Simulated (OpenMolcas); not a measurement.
Multiconfigurational calculation, with input and output: Cu²⁺

- system: Cu²⁺, among 5 point charges of −0.65 e at 1.97 Å, trigonal bipyramid (D3h), axial distortion 0.96, whose field is part of the energies.
- method: state-averaged SS-CASPT2, IPEA shift 0.25, imaginary shift 0.1 hartree, closed shells 3s 3p correlated, active space 9 electrons in the shell 3d, basis ANO-RCC-VDZP, DKH2 scalar Hamiltonian, spin-orbit coupling by RASSI with atomic mean-field integrals (OpenMolcas)

### Input
```
&GATEWAY
Coord
1

Cu 0.0 0.0 0.0
Basis=ANO-RCC-VDZP
Group=NoSym
NoMove
AngMom=0.0 0.0 0.0
AMFI
XField
5 Angstrom 0
1.970000 0.000000 0.000000 -0.650000
-0.985000 1.706070 0.000000 -0.650000
-0.985000 -1.706070 0.000000 -0.650000
0.000000 0.000000 1.891200 -0.650000
0.000000 0.000000 -1.891200 -0.650000
&SEWARD
&RASSCF
FileOrb=start.orb
Symmetry=1
Spin=2
nActEl=9 0 0
Inactive=9
Ras2=5
CIRoot=5 5 1
SDav=5
CIMx=300
Iter=120 100
PrWF=0.3
OrbListing=Nothing
MaxOrb=0
>>> COPY $Project.JobIph JOB001
&RASSI
NrOfJobIphs=1 5
1 2 3 4 5
IphNames
JOB001
EJob
SpinOrbit
DIPRint=1.0
SOCoupling=1000.0
Subsets=2
Property=9
'ANGMOM' 1 'ANGMOM' 2 'ANGMOM' 3 'MLTPL  1' 1 'MLTPL  1' 2 'MLTPL  1' 3
'AMFI' 1 'AMFI' 2 'AMFI' 3
SOProperty=3
'ANGMOM' 1 'ANGMOM' 2 'ANGMOM' 3
>>> COPY JOB001 $Project.JobIph
&CASPT2
Multistate=5 1 2 3 4 5
NoMult
Frozen=5
IPEA=0.25
Imaginary=0.1
MaxIter=60
WThr=0.0 0.3 0.05
PrWF=0.5
NoMix
```

The file start.orb holds starting orbitals from an earlier step. A driver script formed the levels outside the program, from RASSI's spin-orbit matrix and the CASPT2 energies (for multi-state variants, the effective Hamiltonian), averaged over the components of each term or state. The log and the time are those of the CASPT2 step.

Hardware: 1 thread of Arm Neoverse V2, 24 GiB of memory available, shared host.

Command:
```bash
OMP_NUM_THREADS=1 MOLCAS_MEM=1689 MOLCAS_PROJECT=a pymolcas a.inp > a.log  # once for each step of the input, in one work folder
```

### The program's output (extracts)
```
--- CASPT2 ---
Orbital specifications:
      -----------------------

      Symmetry species                           1
                                                 a
      Frozen orbitals                            5
      Inactive orbitals                          4
      Active orbitals                            5
      Secondary orbitals                        20
      Deleted orbitals                           0
      Number of basis functions                 34
Type of calculation                        SS-CASPT2
      Fock operator                              state-specific
      IPEA shift                                 0.25
      Real shift                                 0.00
      Imaginary shift                            0.10
      The input orbitals will be transformed to quasi-canonical
Reference energy:       -1653.9891761815
      E2 (Non-variational):      -0.5251774454
      Shift correction:          -0.0001205520
      E2 (Variational):          -0.5252979974
      Total energy:           -1654.5144741789
      Residual norm:              0.0000003454
      Reference weight:           0.93218
      Contributions to the CASPT2 correlation energy
      Active & Virtual Only:         -0.3013101400
      One Inactive Excited:          -0.1744747534
      Two Inactive Excited:          -0.0493925520
Reference energy:       -1653.9819106065
      E2 (Non-variational):      -0.5241620559
      Shift correction:          -0.0001197682
      E2 (Variational):          -0.5242818241
      Total energy:           -1654.5061924307
      Residual norm:              0.0000005896
      Reference weight:           0.93239
      Contributions to the CASPT2 correlation energy
      Active & Virtual Only:         -0.3005677172
      One Inactive Excited:          -0.1742102933
      Two Inactive Excited:          -0.0493840454
::    CASPT2 Root  1     Total energy:  -1654.51447418
::    CASPT2 Root  2     Total energy:  -1654.50619243
::    CASPT2 Root  3     Total energy:  -1654.50619244
::    CASPT2 Root  4     Total energy:  -1654.50385515
::    CASPT2 Root  5     Total energy:  -1654.50389239
```

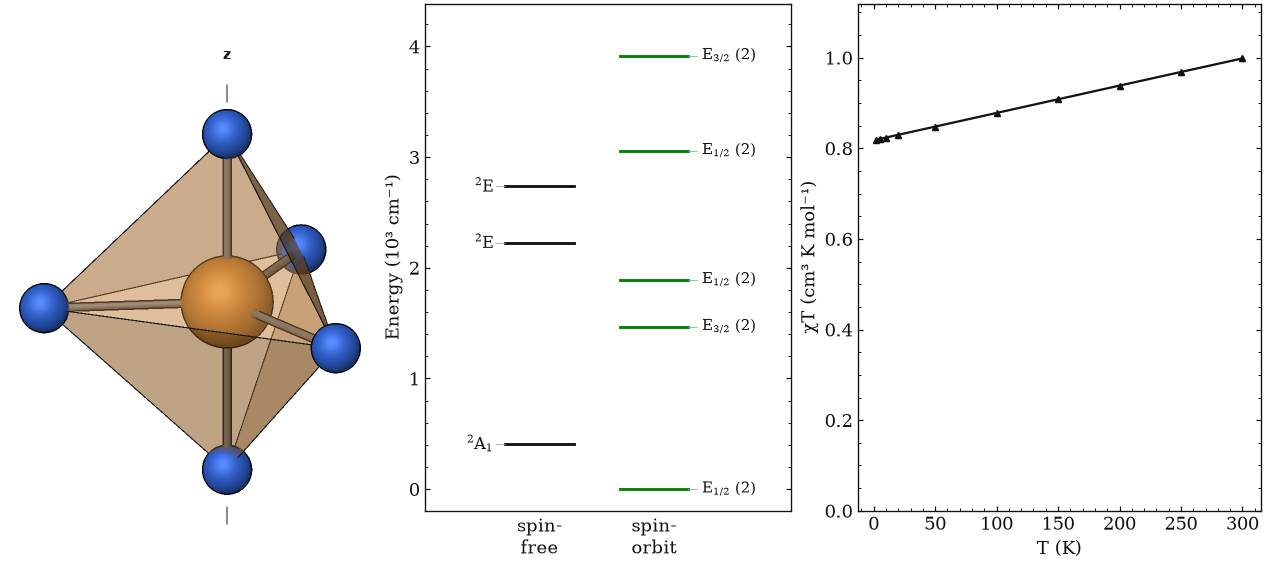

Fig. 1: Cu²⁺ (3d⁹) among 5 point charges of −0.65 e at 1.97 Å, arranged as: trigonal bipyramid (D3h), axial distortion 0.96, with its levels and susceptibility. Labels give the representation in O, Td, D4 or D3 as the site allows (double group for half-integer spin) where it could be assigned and, in brackets, the degeneracy; spin-free states, where drawn, share the zero of the spin-orbit levels. Powder susceptibility by Van Vleck's formula. The ground level is E₁/₂, a Kramers doublet, 100 % from states of spin multiplicity 2. Its principal g values are 1.73, 3.40 and 3.40, easy-plane. The next level lies at 1,470 cm⁻¹ (E₃/₂). The lowest spin-free state is ²A₁, from the free-ion D term; of the same spin there follow at 1,820 cm⁻¹ (²E) and 2,330 cm⁻¹ (²E) above it. χT is 0.819 cm³ K mol⁻¹ at 2 K and 0.998 at 300 K, an effective moment of 2.83 μB.

### Results in brief

- outcome: converged
- energy of the lowest spin-free term: −1654.51447 hartree
- energy of the lowest spin-orbit level: −1654.51634 hartree
- CASPT2 correlation energy: −0.5253 hartree
- largest spread among components of a term: 8.2 cm⁻¹
- lowest reference weight: 0.932
- wall time: 0.52 s

### Notes

Caveats: point charges lack covalency, field too small at true ligand charges.
